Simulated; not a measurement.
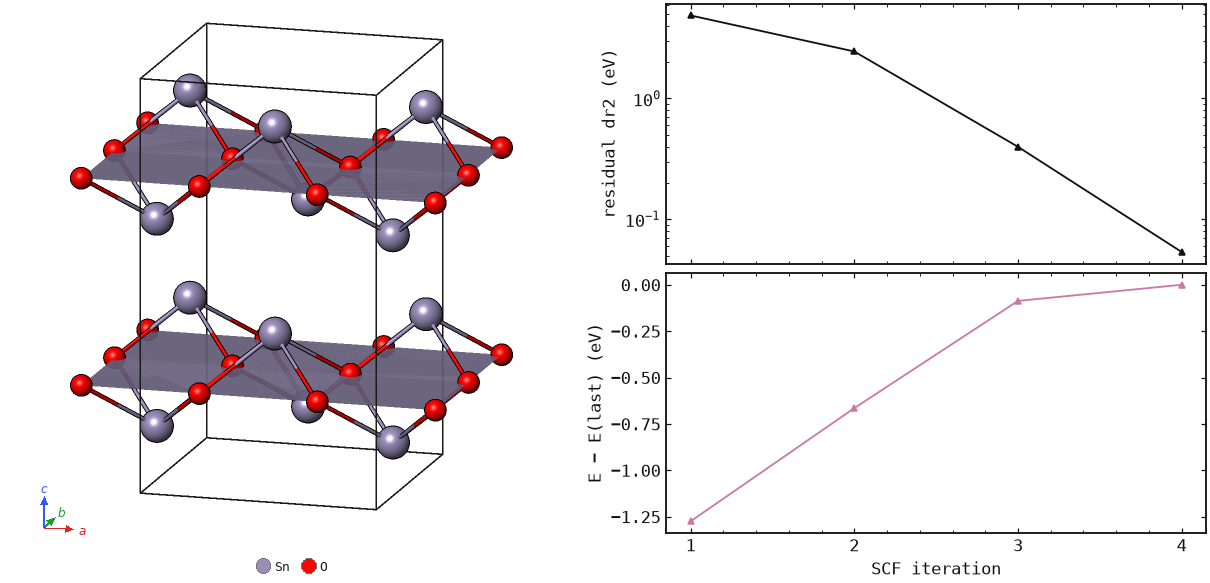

Beside the plot: the structure in its conventional cell.

The plot shows the SCF iterations of a calculation: density residual dr2, Harris–Foulkes energy less its last value.

SnO (8 atoms in the cell), run with an electronic-structure code.

```
crystal:
  lattice:
    - [2.7308121819, -2.6501186203, 0.0]
    - [2.7308121819, 2.6501186203, 0.0]
    - [0.0, 0.0, 9.494820014]
  atoms:
    - { symbol: Sn, position: [0.9991897041, 0.0008102959, 0.9998622097] }
    - { symbol: Sn, position: [0.0008102959, 0.9991897041, 0.4998622097] }
    - { symbol: Sn, position: [0.5008102959, 0.4991897041, 0.2571377902] }
    - { symbol: Sn, position: [0.4991897041, 0.5008102959, 0.7571377902] }
    - { symbol: O, position: [0.0007797023, 0.4992202976, 0.3785] }
    - { symbol: O, position: [0.9992202976, 0.5007797024, 0.8785] }
    - { symbol: O, position: [0.5007797024, 0.9992202976, 0.3785] }
    - { symbol: O, position: [0.4992202976, 0.0007797023, 0.8785] }
basis:
  ecutwfc: "40.4 Ry"
kpoints:
  mp_grid: { grid: [10, 10, 4] }
hamiltonian:
  xc: pbesol
  pseudopotentials: { kind: paw_fr }
scf:
  occupations: { method: gaussian, width: 0.15 }
output:
  forces: true
  eigenvalues: true
  stress: true
magnetization:
  noncollinear: true
  spin_orbit: true
```

Launched with:
```bash
dft run input.yaml --threads 2 --pin off --max-ram 5120MiB --backend cpu --events-out ev --progress --plain --runs-dir out
```

**Was self-consistency reached?**

It did not finish: the time limit cut it off after 4 iterations. The residual is still falling at the last step (down to 0.05).

**What is the residual at the start and at the end?**

It starts near 5 and ends near 0.05 eV.

Cost: the run behind this (8 atoms in its input) was stopped at its time limit after 2.5 min of wall time on 2 threads of AMD EPYC (Zen 3), with a peak memory of 2.5 GiB. The host was shared, so the time is rough. The program was a development build.
